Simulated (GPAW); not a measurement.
# AlN (Fm-3m): refractive index against wavelength

The refractive index of AlN (Fm-3m) below the direct gap (6.28 eV on the mesh) is read from one computed spectrum, n = √(Re ε).

Symmetry: Fm-3m, No. 225, cubic system. The conventional cell has a = 3.956 Å, b = 3.956 Å, c = 3.956 Å, α = 90.00°, β = 90.00°, γ = 90.00°. Al on site a is surrounded by 6 N at 1.98 Å. N on site b has 6 Al at 1.98 Å as nearest neighbours.

Method: GPAW 26.7.0, LDA, RPA, k-mesh 16×16×16, local fields up to 80 eV, Lorentzian half width 0.2 eV.

Launch of the response step: `OMP_NUM_THREADS=1 python df.py`. The run took 15 s, its band step included, on 1 thread of Arm Neoverse V2, with other jobs on the host.

```tsv
wavelength (nm)	photon energy E (eV)	n
700	1.771	2.2425
633	1.959	2.2489
532	2.331	2.2639
450	2.755	2.2849
405	3.061	2.3030
365	3.397	2.3260
308	4.025	?
```

In the single-oscillator model n² − 1 = E₀E_d/(E₀² − E²), so 1/(n² − 1) = E₀/E_d − E²/(E₀E_d) is linear in E².

Working, on the rows shown:

| x = E² (eV²) | y = 1/(n² − 1) |
| --- | --- |
| 3.13716 | 0.248212 |
| 3.83641 | 0.246454 |
| 5.43137 | 0.24241 |
| 7.59115 | 0.236924 |
| 9.37179 | 0.232352 |
| 11.5384 | 0.226743 |

Means: x̄ = 6.8177, ȳ = 0.23885. Σ(x − x̄)(y − ȳ) = -0.1373, Σ(x − x̄)² = 53.76. Slope = -0.1373 / 53.76 = -0.002554; intercept = ȳ − slope · x̄ = 0.25626. Turned back into n, the line misses the rows shown by at most 0.00021.

Problem. Predict the last column of the withheld row from the fit.

Solution. At x = 16.204 the line gives y = 0.21488, that is 2.3778. The run gave 2.3798, so the extrapolation is off by 0.002, 1.5 % of the range in the table.

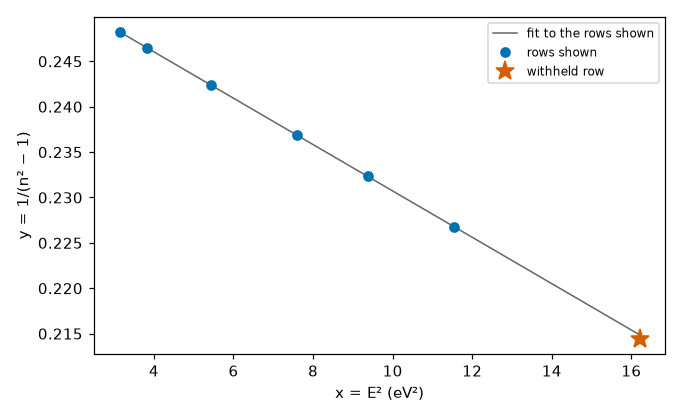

Refitted with all rows, the slope is -0.002581 and the intercept 0.25642. These give E₀ = √(intercept/−slope) = 9.97 eV and E_d = E₀/intercept = 38.9 eV; E₀ is 1.6 times the direct gap. The electronic limit at long wavelengths, without lattice vibrations, is n = √(1 + 1/intercept) = 2.214. Excitons are left out; LDA gaps are as a rule too small. The values come from a sum over the points of one k-mesh and carry its error, which grows as the direct gap shrinks. The local-field cutoff holds few shells of reciprocal vectors for this small cell, so ε∞ can read a few per cent high.

[Logs are printed without paths, hosts, clocks, repeated set-up lines and the standing remarks that a program may print on its own settings, such as how far it seeks lower states.]
